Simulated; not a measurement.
# Light absorbed by a sheet of WS₂

A sheet of WS₂, a = 3.188 Å in the plane. Its cell was built from a single layer of MoS₂, with all Mo replaced by W. The response was computed with PBE, from independent transitions between the bands, on a mesh of 18 × 18 × 1 k-points, with Gaussian lines of 0.17 eV full width. The curve is for a free sheet in a vacuum, with light falling on it at a right angle.

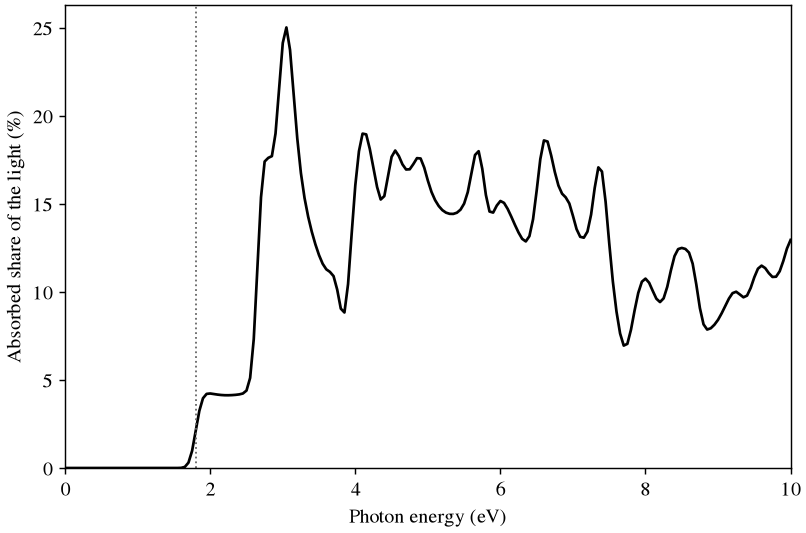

The dotted line marks the smallest vertical gap on the mesh, 1.80 eV. In the range drawn absorption is strongest at 3.0 eV, where the sheet takes up 25.0 % of the light.

The attraction between electron and hole, which binds excitons especially strongly in sheets, is left out. Local fields are left out too. PBE as a rule gives too small a gap, while the missing spin–orbit coupling, sizeable for W, as a rule widens it.

Cost of the run (SCF and optical response, PBE, WS2, 3 atoms, k-mesh 10×10×1, cutoff 420 eV, dense mesh 18×18×1): 7.4 s of wall time on 4 threads of AMD EPYC 9R45 (Zen 5), shared host.
